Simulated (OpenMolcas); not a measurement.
# Tc⁴⁺ among point charges: CASSCF and CASPT2 levels and susceptibility

Aim: the splitting of the states of Tc⁴⁺ in the field of 6 point charges, its lowest levels with spin-orbit coupling and its magnetic susceptibility.

The numbers are computed with OpenMolcas 26.06 (state-averaged CASSCF and CASPT2, spin-orbit coupling by RASSI with atomic mean-field integrals), except any that are marked as measured or tabulated.

## 1. The atom as given

- Species: Tc⁴⁺ (technetium, Z = 43, 39 electrons)
- Basis: ANO-RCC-VTZP [7s6p4d2f1g], 68 functions
- Scalar Hamiltonian: DKH2, point nucleus
- Inactive shells: 1s 2s 2p 3s 3p 3d 4s 4p
- Active space: 3 electrons in 5 orbitals (4d)
- Some configurations of this space: 4d³
- Orbitals: optimised for each spin and parity, averaged over all roots

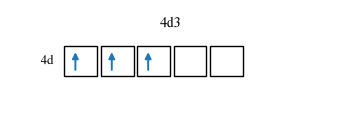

Occupation of the outer shells (arrows by Hund's rule).

The ion sits among 6 point charges of -1 e arranged as a trigonal antiprism (D3d), 2.19 Å from the ion, with a polar angle of 42.7° against the regular 54.74°.

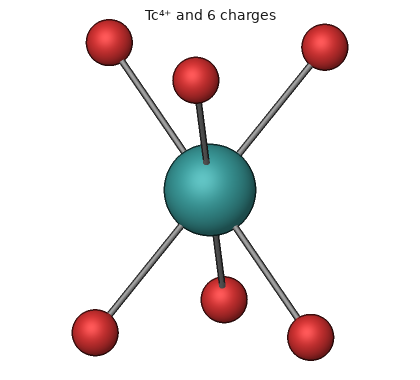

The ion and the point charges (red).

The work runs as a chain of OpenMolcas steps in one folder; each step below is one input file. Labels, J, g values, rates, χT and fits are worked out afterwards by a script from the matrices that RASSI stores. The input lists half of the charges; inversion (Group=XYZ) makes the rest.

## 2. One- and two-electron integrals

Contents of a.inp:

```
&GATEWAY
Coord
1

Tc 0.0 0.0 0.0
Basis=ANO-RCC-VTZP
Group=XYZ
NoMove
AngMom=0.0 0.0 0.0
AMFI
XField
3 Angstrom 0
0.000000 1.484995 1.609624 -1.000000
1.286043 -0.742497 1.609624 -1.000000
1.286043 0.742497 -1.609624 -1.000000
&SEWARD
```

On the command line:

```bash
> OMP_NUM_THREADS=1 MOLCAS_MEM=1689 MOLCAS_PROJECT=a pymolcas a.inp > a.log
```

Standard output:

```text
Basis set label: TC.ANO-RCC...7S6P4D2F1G.

      Electronic valence basis set:
      ------------------
      Associated Effective Charge  43.000000 au
      Associated Actual Charge     43.000000 au
      Nuclear Model: Point charge

      Shell  nPrim  nBasis  Cartesian Spherical Contaminant
         s      21       7        X
         p      18       6        X
         d      13       4                 X
         f       6       2                 X
         g       4       1                 X
                  Relativistic Douglas-Kroll-Hess integrals:
                    - DKH order of Hamiltonian: 2
                    - DKH order of Properties : 0
                  Atomic mean-field integrals
```

## 3. Reference wave functions, quartets of even parity, 10 roots

Contents of a.inp:

```
&RASSCF
FileOrb=start.orb
Symmetry=1
Spin=4
nActEl=3 0 0
Inactive=9 9
Ras2=5 0
CIRoot=10 10 1
SDav=10
CIMx=300
Iter=120 100
PrWF=0.3
OrbListing=Nothing
MaxOrb=0
>>> COPY $Project.JobIph JOB001
```

start.orb holds the contracted functions of the basis, ordered by shell, or the orbitals of the step before.

Standard output:

```text
Wave function specifications:
      -----------------------------

      Number of closed shell electrons          36
      Number of electrons in active shells       3
      Max number of holes in RAS1 space          0
      Max nr of electrons in RAS3 space          0
      Number of inactive orbitals               18
      Number of active orbitals                  5
      Number of secondary orbitals              45
      Spin quantum number                      1.5
      State symmetry                             1
Orbital specifications:
      -----------------------

      Symmetry species                           1   2
                                                ag  au
      Frozen orbitals                            0   0
      Inactive orbitals                          9   9
      Active orbitals                            5   0
      RAS1 orbitals                              0   0
      RAS2 orbitals                              5   0
      RAS3 orbitals                              0   0
      Secondary orbitals                        22  23
      Deleted orbitals                           0   0
      Number of basis functions                 36  32
      Number of CSFs                            10
      Number of root(s) required                10
      Iter CI   SX   CI       RASSCF       Energy    max ROT     max BLB   max BLB  Level Ln srch  Step   QN
          iter iter root      energy       change     param      element    value   shift minimum  type update
 Nr of preliminary CI iterations:   1
      Total energies have been shifted. Add                -4000.00 au
        1   1    9    0  -284.68888733    0.00E+00   2.28E-01*   9  15 2 -3.26E-01*  0.00   0.00    SX    NO
        2   1    9    0  -284.93415061   -2.45E-01*  2.28E-02    9  17 1 -1.09E-01*  0.06   0.00    SX    NO
        3   1    8    0  -284.94314642   -9.00E-03*  9.77E-03    9  15 2 -2.42E-02*  0.03   0.00    SX    NO
        4   1    8    0  -284.94400282   -8.56E-04*  3.95E-03    9  17 1 -9.77E-03*  0.04   0.00    SX    NO
        5   1    7    0  -284.94410795   -1.05E-04*  1.16E-03    9  15 2 -3.24E-03*  0.03   0.74    QN   YES
        6   1    6    0  -284.94412303   -1.51E-05* -5.69E-05    9  15 2 -3.38E-05   0.04   1.00    QN   YES
        7   1    5    0  -284.94412304   -4.14E-09   1.91E-05   12  16 1 -9.40E-06   0.04   0.85    QN   YES
      Convergence after  7 iterations
        8   1    5    0  -284.94412304   -3.16E-10   1.91E-05    8  14 2  1.23E-06   0.04   0.85    QN   YES
      Natural orbitals and occupation numbers for root  1
      sym 1:   0.968643   0.031357   1.000000   0.031357   0.968643
      Natural orbitals and occupation numbers for root  2
      sym 1:   0.823686   0.823686   0.176314   0.176314   1.000000
      Natural orbitals and occupation numbers for root  3
      sym 1:   0.823685   0.176315   0.176315   0.823685   1.000000
::    RASSCF root number  1 Total energy:  -4284.98364040
::    RASSCF root number  2 Total energy:  -4284.97265888
::    RASSCF root number  3 Total energy:  -4284.97265887
::    RASSCF root number  4 Total energy:  -4284.95746379
::    RASSCF root number  5 Total energy:  -4284.95521851
::    RASSCF root number  6 Total energy:  -4284.95479189
::    RASSCF root number  7 Total energy:  -4284.95479189
::    RASSCF root number  8 Total energy:  -4284.90874127
::    RASSCF root number  9 Total energy:  -4284.90874126
::    RASSCF root number 10 Total energy:  -4284.87252364
```

## 4. CASSCF: doublets of even parity, 40 roots

Contents of a.inp:

```
&RASSCF
FileOrb=start.orb
Symmetry=1
Spin=2
nActEl=3 0 0
Inactive=9 9
Ras2=5 0
CIRoot=40 40 1
SDav=40
CIMx=300
Iter=120 100
PrWF=0.3
OrbListing=Nothing
MaxOrb=0
>>> COPY $Project.JobIph JOB002
```

Standard output:

```text
Wave function specifications:
      -----------------------------

      Number of closed shell electrons          36
      Number of electrons in active shells       3
      Max number of holes in RAS1 space          0
      Max nr of electrons in RAS3 space          0
      Number of inactive orbitals               18
      Number of active orbitals                  5
      Number of secondary orbitals              45
      Spin quantum number                      0.5
      State symmetry                             1
Orbital specifications:
      -----------------------

      Symmetry species                           1   2
                                                ag  au
      Frozen orbitals                            0   0
      Inactive orbitals                          9   9
      Active orbitals                            5   0
      RAS1 orbitals                              0   0
      RAS2 orbitals                              5   0
      RAS3 orbitals                              0   0
      Secondary orbitals                        22  23
      Deleted orbitals                           0   0
      Number of basis functions                 36  32
      Number of CSFs                            40
      Number of root(s) required                40
      Iter CI   SX   CI       RASSCF       Energy    max ROT     max BLB   max BLB  Level Ln srch  Step   QN
          iter iter root      energy       change     param      element    value   shift minimum  type update
 Nr of preliminary CI iterations:   1
      Total energies have been shifted. Add                -4000.00 au
        1   1    8    0  -284.84925912    0.00E+00  -1.15E-02   14  22 1 -6.76E-03*  0.03   0.00    SX    NO
        2   1    8    0  -284.84960984   -3.51E-04*  2.52E-03    8  13 2 -4.81E-03*  0.02   0.00    SX    NO
        3   1    7    0  -284.84963106   -2.12E-05*  8.94E-04    8  13 2  1.09E-03*  0.03   0.00    SX    NO
        4   1    7    0  -284.84963339   -2.33E-06*  2.77E-04    7  14 2 -5.01E-04*  0.03   0.00    SX    NO
        5   1    6    0  -284.84963369   -2.99E-07*  7.22E-05    7  14 2  1.70E-04*  0.03   0.73    QN   YES
        6   1    4    0  -284.84963374   -4.60E-08*  1.23E-06    9  17 1  2.19E-06   0.03   1.00    QN   YES
        7   1    2    0  -284.84963374   -6.37E-12   1.66E-07    9  17 1  3.00E-07   0.03   1.08    QN   YES
      Convergence after  7 iterations
        8   1    2    0  -284.84963374    5.46E-12   1.66E-07    9  18 2 -6.07E-08   0.03   1.08    QN   YES
      Natural orbitals and occupation numbers for root  1
      sym 1:   0.888739   0.068585   0.953302   0.101212   0.988162
      Natural orbitals and occupation numbers for root  2
      sym 1:   0.885999   0.100431   0.980694   0.069339   0.963537
      Natural orbitals and occupation numbers for root  3
      sym 1:   1.429073   0.080171   0.376499   0.163417   0.950840
::    RASSCF root number  1 Total energy:  -4284.91209378
::    RASSCF root number  2 Total energy:  -4284.91209378
::    RASSCF root number  3 Total energy:  -4284.90824987
::    RASSCF root number  4 Total energy:  -4284.90824986
::    RASSCF root number  5 Total energy:  -4284.90457246
::    RASSCF root number  6 Total energy:  -4284.90368891
::    RASSCF root number  7 Total energy:  -4284.89901781
::    RASSCF root number  8 Total energy:  -4284.89619836
::    RASSCF root number  9 Total energy:  -4284.89619836
::    RASSCF root number 10 Total energy:  -4284.89507999
::    RASSCF root number 11 Total energy:  -4284.89507998
::    RASSCF root number 12 Total energy:  -4284.88845544
::    RASSCF root number 13 Total energy:  -4284.88845543
::    RASSCF root number 14 Total energy:  -4284.88777388
::    RASSCF root number 15 Total energy:  -4284.87685294
::    RASSCF root number 16 Total energy:  -4284.87465300
::    RASSCF root number 17 Total energy:  -4284.87465300
::    RASSCF root number 18 Total energy:  -4284.87216545
::    RASSCF root number 19 Total energy:  -4284.87002989
::    RASSCF root number 20 Total energy:  -4284.87002989
::    RASSCF root number 21 Total energy:  -4284.86681374
::    RASSCF root number 22 Total energy:  -4284.86614973
::    RASSCF root number 23 Total energy:  -4284.86614973
::    RASSCF root number 24 Total energy:  -4284.86340979
::    RASSCF root number 25 Total energy:  -4284.86340979
::    RASSCF root number 26 Total energy:  -4284.85883047
::    RASSCF root number 27 Total energy:  -4284.85586485
::    RASSCF root number 28 Total energy:  -4284.85586485
::    RASSCF root number 29 Total energy:  -4284.81927749
::    RASSCF root number 30 Total energy:  -4284.81909204
```

(Continued in part 2 of 2.)

Timing: of two timed runs behind this, the shorter took 7.1 s of wall time and the longer 11 s, on one thread of Arm Neoverse V1. The hosts were shared with other jobs, which can slow a run.
